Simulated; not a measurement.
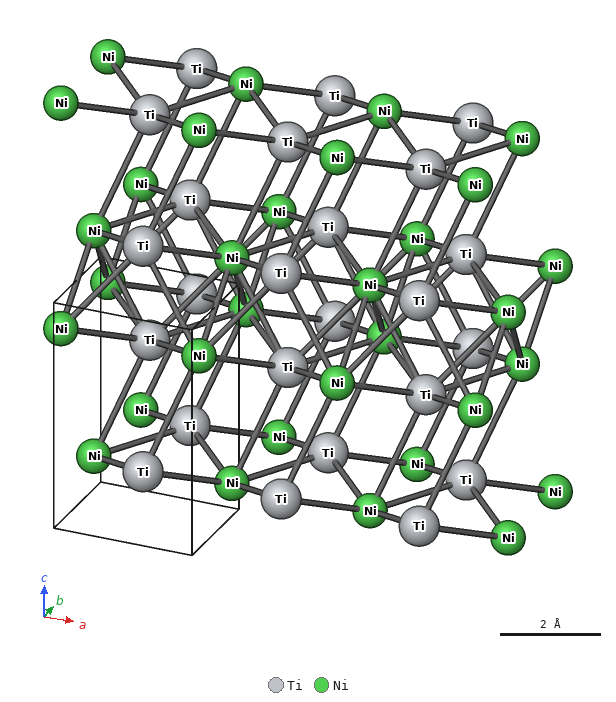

Fig. 1: The input geometry (ball-and-stick view of the cell of the calculation, repeated 3 × 2 × 2, seen slightly off an axis). An atom can appear more than once, as a periodic image.

Run report: TiNi, single-point calculation

TiNi (P2₁/m, 4 atoms in the cell), computed with DFT PBE, scalar-relativistic, plane waves, PAW, spin-polarised.

The structure derives from an entry of the Crystallography Open Database. Figures and captions count atoms from 1; the log counts them from 0 in places.

Input:
```yaml
crystal:
  lattice:
    - [2.8840018728, 0.0, 0.0]
    - [0.0, 4.11, 0.0]
    - [-0.6573051904, 0.0, 4.618460229]
  atoms:
    - { symbol: Ti, position: [0.439, 0.75, 0.733] }
    - { symbol: Ti, position: [0.561, 0.25, 0.267] }
    - { symbol: Ni, position: [0.034, 0.75, 0.17], spin: 2.0 }
    - { symbol: Ni, position: [0.966, 0.25, 0.83], spin: 2.0 }
basis:
  ecutwfc: 420
kpoints:
  mp_grid: { grid: [6, 4, 4] }
hamiltonian:
  xc: pbe
scf:
  occupations: { method: gaussian, width: 0.1 }
  lower_state_search: "off"
output:
  forces: true
  stress: true
  eigenvalues: true
  populations: true
magnetization:
  spin_polarized: true
```

Command:
```bash
dft run input.yaml --threads 1 --pin off --max-ram 2560MiB --backend cpu --events-out ev --progress --plain --runs-dir out
```

Log:
```
Engine: dft, x86_64-unknown-linux-gnu
Pseudopotentials: kind: paw
Pseudopotential: Ti, paw, valence charge 12, recommended cutoff 420 eV (normal), Ti.paw
Pseudopotential: Ni, paw, valence charge 18, recommended cutoff 420 eV (normal), Ni.paw
Functional definition: PBE
  parameter kappa = 0.804
  parameter beta = 0.06672455060314922
  exchange = pbe_x(kappa = kappa, mu = beta*pi^2/3)
  correlation = pbe_c(beta = beta)
Crystal: 4 atoms, lattice volume = 54.744 Å³
Basis set: ecut = 420 eV, 1059 PW (Γ), exchange–correlation on 40×60×64 points (8 copies of the dense FFT grid, shifted against one another)
Bands: 39, of which v1, the nominal top of the filled ones, is band 30 counted from 1 (29 counted from 0)
Symmetry: 4 space group operations
Space group: P21/m (ITA 11), of the structure as read, at distance tolerance 3.8e-5 Å
Magnetic group: BNS 11.50 (UNI 57), of the structure as read, at distance tolerance 3.8e-5 Å
k-points: 42 of 96
Non-local potential: Ti, projectors of the file, l = 0: 3, l = 1: 2, l = 2: 3, l = 3: 1
Non-local potential: Ni, projectors of the file, l = 0: 3, l = 1: 2, l = 2: 3, l = 3: 1
PAW form: soft (Blöchl's): semilocal exchange-correlation on the pseudo side does not see the compensation charge
PAW one-centre angular grid: Ti, 590 points (default); XC on 64 Gauss nodes
PAW one-centre angular grid: Ni, 590 points (default); XC on 64 Gauss nodes
Initial density: superposition of atomic densities (chi_scale 0.1, normalization cell)
Starting moments: Σ|m| = 4 μB on 2 of 4 sites
Initial wavefunctions: pseudopotential atomic-orbital guess
Functional: x = pbe(κ = 0.804, μ = 0.2195149727645171), c = pbe(β = 0.06672455060314922)
SCF iter   1: F=—  HF=-16681.363527 eV  |F-HF|=—  |Δ(HF+E_count)|=         —  Δρ=2.04e-1 (↑9.59e-2 ↓2.04e-1)  dr2=1.69e1  dr2_m=9.94e0  M=0.480 μB ∫|m|=1.014 μB  β_m=0.30  ethr=3.10e-3  ⟨swp⟩=4.0  Hψ=9966  notcnv=0
preconditioner: auto → Kerker (q_TF=auto, 2.770 Å⁻¹)  [metal: Δε(μ)=0.029 eV  Ē_g=5.842 eV  σ=0.100 eV  W_gap=0.16  n_scr=20 (ndim 8)  ℏωp=26.6 eV  f_vac=0.000  D(μ)=2.36/eV (n_scr^D=20)]
spin=Collinear: Kerker preconditioning applied to the charge; magnetization (m = ρ↑ − ρ↓) channel mixes plain (no charge-response kernel on spin).
SCF iter   2: F=—  HF=-16679.995249 eV  |F-HF|=—  |Δ(HF+E_count)|=    1.37e0  Δρ=1.57e-1 (↑1.57e-1 ↓5.39e-2)  dr2=4.38e0  dr2_m=5.13e0  M=1.120 μB ∫|m|=2.064 μB  β_m=0.30  ethr=3.10e-3  ⟨swp⟩=3.9  Hψ=7434  notcnv=0  defer=123
SCF iter   3: F=—  HF=-16679.559023 eV  |F-HF|=—  |Δ(HF+E_count)|=   4.36e-1  Δρ=1.49e-1 (↑1.09e-1 ↓1.49e-1)  dr2=3.13e0  dr2_m=8.07e0  M=0.587 μB ∫|m|=1.547 μB  β_m=0.30  ethr=3.10e-3  ⟨swp⟩=2.2  Hψ=5537  notcnv=0  defer=122
SCF iter   4: F=—  HF=-16679.278165 eV  |F-HF|=—  |Δ(HF+E_count)|=   2.81e-1  Δρ=1.21e-1 (↑1.21e-1 ↓8.20e-2)  dr2=1.24e0  dr2_m=5.04e0  M=1.140 μB ∫|m|=2.126 μB  β_m=0.30  ethr=3.10e-3  ⟨swp⟩=2.3  Hψ=4894  notcnv=0  defer=118
SCF iter   5: F=—  HF=-16679.979484 eV  |F-HF|=—  |Δ(HF+E_count)|=   7.01e-1  Δρ=1.53e-1 (↑7.23e-2 ↓1.53e-1)  dr2=5.16e0  dr2_m=6.05e0  M=0.356 μB ∫|m|=1.328 μB  β_m=0.30  ethr=2.07e-3  ⟨swp⟩=2.9  Hψ=6069  notcnv=0  defer=119
SCF iter   6: F=—  HF=-16679.531922 eV  |F-HF|=—  |Δ(HF+E_count)|=   4.48e-1  Δρ=9.31e-2 (↑9.31e-2 ↓8.99e-2)  dr2=1.30e-2  dr2_m=4.20e0  M=0.629 μB ∫|m|=1.811 μB  β_m=0.30  ethr=2.07e-3  ⟨swp⟩=2.3  Hψ=4869  notcnv=0  defer=120
SCF iter   7: F=—  HF=-16679.798872 eV  |F-HF|=—  |Δ(HF+E_count)|=   2.67e-1  Δρ=8.42e-2 (↑7.30e-2 ↓8.42e-2)  dr2=8.61e-2  dr2_m=3.09e0  M=0.359 μB ∫|m|=1.528 μB  β_m=0.30  ethr=2.16e-5  ⟨swp⟩=2.0  Hψ=5130  notcnv=0  defer=116
Mixer restart at iter 7: flushing history
spin-set hold released at iteration 7 (the charge has settled, or the pull on large starting moments outlasts its swing): the magnetisation degrees of freedom join the quasi-Newton model from the next iteration; the mixer history was flushed
SCF iter   8: F=—  HF=-16679.980755 eV  |F-HF|=—  |Δ(HF+E_count)|=   1.82e-1  Δρ=6.54e-2 (↑6.54e-2 ↓5.97e-2)  dr2=1.26e-2  dr2_m=1.96e0  M=0.240 μB ∫|m|=1.377 μB  β_m=0.65  ethr=2.16e-5  ⟨swp⟩=2.1  Hψ=5569  notcnv=0  defer=116
SCF iter   9: F=—  HF=-16681.328016 eV  |F-HF|=—  |Δ(HF+E_count)|=    1.35e0  Δρ=9.99e-2 (↑5.94e-2 ↓9.99e-2)  dr2=1.06e1  dr2_m=2.08e-1  M=-0.061 μB ∫|m|=0.414 μB  β_m=0.22  ethr=2.11e-5  ⟨swp⟩=3.7  Hψ=8944  notcnv=0  defer=118  recentre
SCF iter  10: F=—  HF=-16680.244668 eV  |F-HF|=—  |Δ(HF+E_count)|=    1.08e0  Δρ=3.36e-2 (↑3.36e-2 ↓3.31e-2)  dr2=3.62e-3  dr2_m=5.56e-1  M=0.023 μB ∫|m|=0.860 μB  β_m=0.67  ethr=2.11e-5  ⟨swp⟩=3.9  Hψ=9309  notcnv=0  defer=115
SCF iter  11: F=—  HF=-16680.348221 eV  |F-HF|=—  |Δ(HF+E_count)|=   1.04e-1  Δρ=5.00e-3 (↑5.00e-3 ↓4.30e-3)  dr2=1.44e-2  dr2_m=7.06e-3  M=-0.055 μB ∫|m|=0.186 μB  β_m=0.83  ethr=6.03e-6  ⟨swp⟩=2.2  Hψ=6938  notcnv=0  defer=116
SCF iter  12: F=—  HF=-16680.353623 eV  |F-HF|=—  |Δ(HF+E_count)|=   5.40e-3  Δρ=3.23e-3 (↑3.23e-3 ↓1.28e-3)  dr2=2.51e-3  dr2_m=2.01e-3  M=-0.016 μB ∫|m|=0.105 μB  β_m=0.90  ethr=6.03e-6  ⟨swp⟩=2.0  Hψ=5000  notcnv=0  defer=116
SCF iter  13: F=—  HF=-16680.354770 eV  |F-HF|=—  |Δ(HF+E_count)|=   1.15e-3  Δρ=2.32e-3 (↑1.41e-3 ↓2.32e-3)  dr2=5.41e-3  dr2_m=1.22e-4  M=-0.001 μB ∫|m|=0.015 μB  β_m=0.79  ethr=4.18e-6  ⟨swp⟩=2.4  Hψ=5661  notcnv=0  defer=116
SCF iter  14: F=—  HF=-16680.354483 eV  |F-HF|=—  |Δ(HF+E_count)|=   2.86e-4  Δρ=1.25e-3 (↑7.97e-4 ↓1.25e-3)  dr2=1.75e-3  dr2_m=3.06e-5  M=-0.001 μB ∫|m|=0.008 μB  β_m=0.87  ethr=4.18e-6  ⟨swp⟩=1.0  Hψ=3195  notcnv=0  defer=116
SCF iter  15: F=—  HF=-16680.354361 eV  |F-HF|=—  |Δ(HF+E_count)|=   1.22e-4  Δρ=8.99e-5 (↑8.99e-5 ↓7.91e-5)  dr2=3.08e-6  dr2_m=2.99e-6  M=-0.000 μB ∫|m|=0.003 μB  β_m=0.93  ethr=2.92e-6  ⟨swp⟩=1.2  Hψ=3185  notcnv=0  defer=116
SCF iter  16: F=—  HF=-16680.354362 eV  |F-HF|=—  |Δ(HF+E_count)|=   5.89e-7  Δρ=8.15e-5 (↑8.15e-5 ↓7.23e-5)  dr2=1.11e-5  dr2_m=1.96e-7  M=-0.000 μB ∫|m|=0.001 μB  β_m=0.93  ethr=5.14e-9  ⟨swp⟩=2.0  Hψ=5687  notcnv=0  defer=116
SCF iter  17: F=—  HF=-16680.354362 eV  |F-HF|=—  |Δ(HF+E_count)|=   3.48e-7  Δρ=1.28e-5 (↑1.04e-5 ↓1.28e-5)  dr2=1.39e-7  dr2_m=3.82e-8  M=-0.000 μB ∫|m|=0.000 μB  β_m=0.97  ethr=5.14e-9  ⟨swp⟩=2.1  Hψ=4194  notcnv=0  defer=116
iter 18 did not close the SCF: its close was put off for a magnetic moment that had not settled (scf_convergence_deferred on its scf_iter line)
SCF iter  18: F=-16680.354362 eV  HF=-16680.354362 eV  |F-HF|=3.95e-9  |Δ(HF+E_count)|=   5.91e-8  Δρ=2.64e-6 (↑1.76e-6 ↓2.64e-6)  dr2=6.19e-9  dr2_m=9.64e-10  M=-0.000 μB ∫|m|=0.000 μB  β_m=0.98  ethr=1.67e-10  ⟨swp⟩=8.5  Hψ=10676  notcnv=0
SCF iter  19: F=-16680.354362 eV  HF=-16680.354362 eV  |F-HF|=1.82e-10  |Δ(HF+E_count)|=   2.19e-9  Δρ=4.63e-7 (↑4.63e-7 ↓4.63e-7)  dr2=2.80e-10  dr2_m=3.01e-11  M=-0.000 μB ∫|m|=0.000 μB  ethr=1.03e-11  ⟨swp⟩=2.0  Hψ=8499  notcnv=0
WARN: the starting moments were not kept: the SCF closed with an absolute magnetisation of 1.0e-5 μB, where they sum to 4 μB in size (2 sites). That is at most 0.1 of that sum. Measured as dr2_m measures the in/out step, that magnetisation stands 1.4e-11 eV from none, at or under the dr2_threshold of 1.0e-7 eV: it is no larger than a step whose dr2_m would equal this threshold. The system may hold no moment; this SCF shows only that its start led to no more than that. To try another start: raise the starting moments (crystal.atoms[].spin, magnetization.per_species, magnetization.initial_magnetization, or on a non-collinear deck that types none of these the spinor_matrix: blocks that start its atoms; where the total moment is fixed, keep their sum and leave initial_magnetization as it is; typed ones take the place of any that the run laid by itself, positive ones on a crystal's lanthanoids without a Hubbard term where scf.initial_density.shell_occupations: [] is typed) or, if the notice of its spin-set hold's release reads "site moments contracting" or "site moments show no strong build", lengthen the hold (scf.mixing.spin_hold: { on: { confirm: 4 } }). Each may lead to a state that holds a moment. A second SCF, from the converged charge density, with the starting moments and any scf.initial_density.shell_occupations laid on it anew, would have followed, and was not run: the deck does not ask for one (magnetization.retry_lost_moments is false, the default). To let it run, set magnetization.retry_lost_moments: true and run the deck again, where that key's refused combinations let it; where memory then withholds it, that run's warning says so.
SCF 1 converged in 19 iterations: F = -16680.354362 eV  dr2 = 2.80e-10
  greatest PAW one-centre occupation: 1.000 electrons in one spin orbital (limit 2), on the Ni atom at site 3 (counted from 0), in its partial waves of l = 1
```

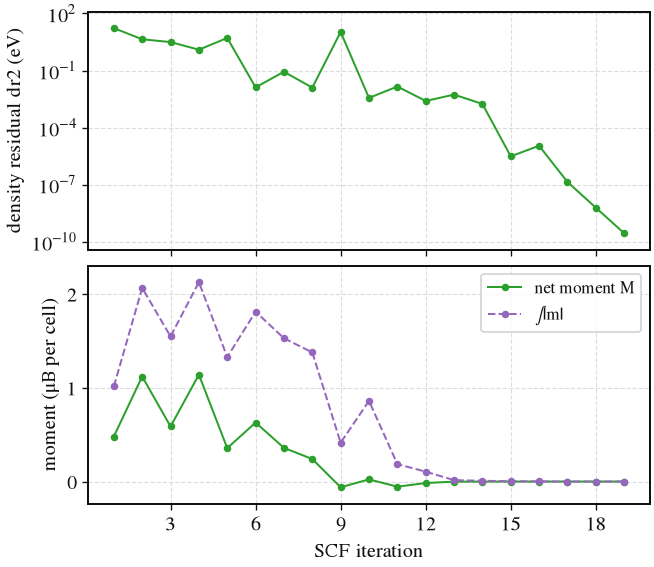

Fig. 2: Convergence of the self-consistent field: density residual dr2 and magnetic moment against the SCF iteration. The residual falls unevenly and jumps up by a factor of two or more 6 times on the way down. The net moment goes from 0.5 to 0.0 μB per cell, with excursions between −0.1 and 1.1 on the way, and ∫|m| falls to zero.

```
SCF converged after 19 iterations
Magnetization: -0.0000 μB (30.0000 up, 30.0000 down)
Absolute magnetization: 0.0000 μB (∫|ρ↑−ρ↓|, with the PAW one-centre terms)
Spin contamination: 0.0000 ħ² per cell (⟨S²⟩ above its minimum at these occupations)
Per-site moments (μB) at R_I (Å): [(-6.067762417297044e-7, 1.0200263911697032), (-6.067762417094941e-7, 1.0200263911697032), (-1.0641242427104725e-7, 1.0200263911697032), (-1.064124238865726e-7, 1.0200263911697032)]
Free energy (F): -16680.354362 eV
Harris-Foulkes:  -16680.354362 eV  (|F-HF|=1.82e-10)
Internal energy: -16680.347721 eV  (E = F + TS)
E sigma→0 (E₀):  -16680.351042 eV
Entropy (-TS):   -0.006640 eV (-1.660 meV/atom)
Fermi energy:    15.930131 eV
--- Per-component energies (eV) ---
  E_band       = -926.180551
  E_kinetic    = 1112.739501
  E_local      = -9606.400327  (includes V_loc(G=0)·N_el)
  E_nonlocal   = 1278.925282
  E_hartree    = 4069.457167
  E_xc         = -367.115000
  E_vxc        = -466.018055  (∫ρ·V_xc dr)
  E_paw        = -5349.919564  (= ΣΔE_a)
  E_vpaw       = -1384.344293  (= ΣTr[D̂ρ^β])
  E_aug_tail   = 0.001283  (compensation charges beyond the density's cutoff)
  E_ewald      = -7818.036064
  E_smearing   = -0.006640  (= −TS)
  E_closure    = 0.000000  (closes the sum)
  Σ components = -16680.354362   (vs F -16680.354362, Δ=0.00e0)
--- Forces (eV/Å), atoms counted from 1 ---
  atom   1  Ti    -0.15552638     0.00000000    -0.76812763
  atom   2  Ti     0.15552638     0.00000000     0.76812763
  atom   3  Ni     0.07434217     0.00000000     0.30916835
  atom   4  Ni    -0.07434217     0.00000000    -0.30916835
  max |Σ_I F_I| component: 2.78e-17 eV/Å
--- Stress (GPa, compression-positive) ---
        3.130867       0.000000       1.509600
        0.000000       1.782538       0.000000
        1.509600       0.000000       2.800985
  P = ⅓ Tr σ = 2.5715 GPa (25.715 kbar)
--- Band table (eV; the first three rows and the last of 84) ---
  k-point 0 ↑: bands = ["-87.6611", "-87.6543", "-48.1129", "-48.0667", "-48.0469", "-48.0282", "-48.0030", "-48.0012", "-41.1739", "-41.1358", "-17.4872", "-17.4842", "-17.3405", "-17.2957", "-17.2527", "-17.2416", "8.2343", "11.6918", "12.0214", "12.1374", "12.1757", "13.2840", "13.5996", "13.6737", "13.9897", "14.1726", "14.3631", "14.6709", "15.6809", "16.1913", "16.2314", "16.2441", "17.1189", "18.0449", "18.1541", "18.3723", "18.4261", "18.4479", "18.6532"]
  k-point 1 ↑: bands = ["-87.6611", "-87.6543", "-48.1128", "-48.0668", "-48.0469", "-48.0285", "-48.0031", "-48.0012", "-41.1684", "-41.1405", "-17.4683", "-17.4602", "-17.3599", "-17.3254", "-17.2531", "-17.2422", "8.7078", "11.4626", "12.0863", "12.2138", "12.3244", "13.2921", "13.4078", "13.6794", "13.9824", "14.0813", "14.1505", "14.3891", "15.4442", "16.1807", "16.1928", "16.2371", "16.6736", "17.6790", "18.0119", "18.1773", "18.3946", "18.5115", "19.6766"]
  k-point 2 ↑: bands = ["-87.6611", "-87.6543", "-48.1127", "-48.0669", "-48.0468", "-48.0288", "-48.0033", "-48.0012", "-41.1592", "-41.1489", "-17.4367", "-17.4084", "-17.3919", "-17.3834", "-17.2509", "-17.2449", "9.6276", "10.5317", "12.1937", "12.3819", "12.6004", "13.1469", "13.2981", "13.6983", "13.7059", "13.9772", "14.1610", "14.2611", "15.3595", "16.1116", "16.1604", "16.2526", "16.5114", "17.0798", "17.9854", "18.0431", "18.3819", "18.5290", "21.3492"]
  k-point 41 ↓: bands = ["-87.6564", "-87.6564", "-48.0947", "-48.0947", "-48.0377", "-48.0377", "-48.0148", "-48.0148", "-41.1096", "-41.1096", "-17.6325", "-17.6325", "-17.4521", "-17.4521", "-17.2699", "-17.2699", "11.6142", "11.6142", "12.0995", "12.0995", "13.1519", "13.1519", "13.2750", "13.2750", "14.4493", "14.4493", "15.1878", "15.1878", "16.0604", "16.0604", "16.6375", "16.6375", "16.7043", "16.7043", "18.2079", "18.2079", "18.8188", "18.8188", "19.1715"]
--- Löwdin populations: 4 sites ---
  site symbol       q [e]    m [muB]
     0     Ti     11.8580    -0.0000
     1     Ti     11.8580    -0.0000
     2     Ni     17.7854    -0.0000
     3     Ni     17.7854    -0.0000
  spilling = 0.011888 (of n_electrons = 60.000000)
```

File populations.tsv:
```
# site	symbol	l	j	q_up	q_dn
# orbitals = lowdin
# n_electrons = 60.000000
# spilling = 0.011888
0	Ti	0_3S	-	0.968927	0.968927
0	Ti	0_4S	-	0.470956	0.470956
0	Ti	1_3P	-	2.996379	2.996379
0	Ti	2_3D	-	1.492722	1.492723
1	Ti	0_3S	-	0.968927	0.968927
1	Ti	0_4S	-	0.470956	0.470956
1	Ti	1_3P	-	2.996379	2.996379
1	Ti	2_3D	-	1.492722	1.492723
2	Ni	0_3S	-	0.995648	0.995648
2	Ni	0_4S	-	0.484580	0.484580
2	Ni	1_3P	-	2.997788	2.997788
2	Ni	2_3D	-	4.414676	4.414676
3	Ni	0_3S	-	0.995648	0.995648
3	Ni	0_4S	-	0.484580	0.484580
3	Ni	1_3P	-	2.997788	2.997788
3	Ni	2_3D	-	4.414676	4.414676
```

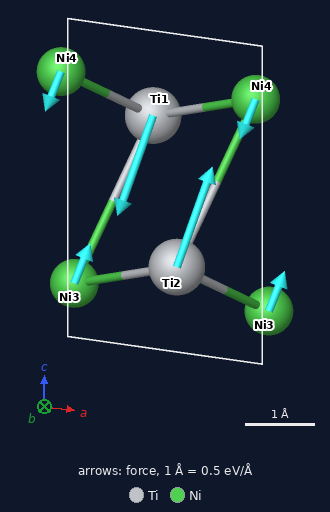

Fig. 3: Forces on the atoms as teal arrows (ball-and-stick view of the cell of the calculation, along the b axis; atoms are numbered from 1 in the order of the input). The largest act on Ti1, Ti2 (0.78 eV/Å); Ni3, Ni4 (0.32 eV/Å). The geometry is not a stationary point of this energy.

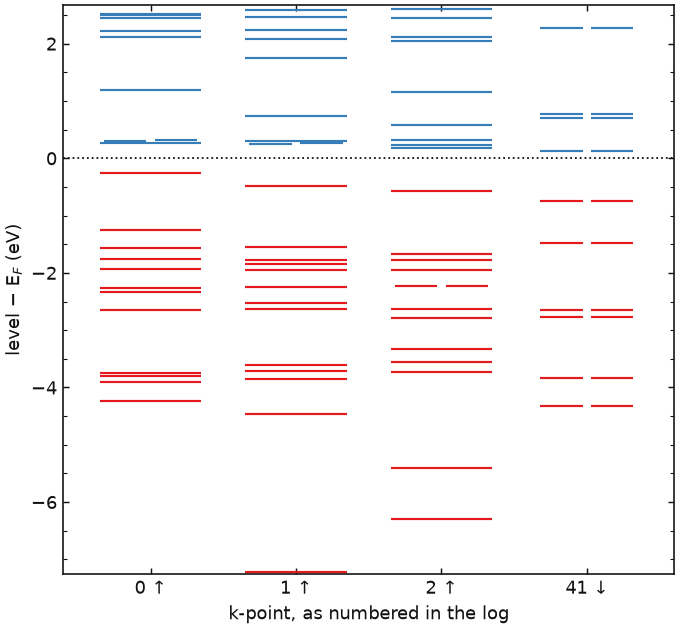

Fig. 4: Kohn–Sham levels near the Fermi level (dotted) at the few k-points that the log prints; levels within 0.02 eV of each other stand side by side. The system is metallic on the full mesh.

Key numbers:

- outcome: converged
- space group (tolerance 0.01 Å): P2₁/m (11)
- electrons treated: 60
- free energy: −16680.3544 eV
- Fermi energy: 15.930 eV
- gap on the k-point mesh: none (metallic)
- net moment of the cell: 0.00 μB
- integrated absolute moment: 0.00 μB
- pressure: 2.57 GPa
- largest force (length of the vector): 0.784 eV/Å
- hardware: 1 thread of AMD EPYC (Zen 3), 192 GiB of memory available, shared host
- wall time: 23 s
- peak memory: 0.44 GiB

Remarks:

Warnings of the run: some starting moments were not kept.
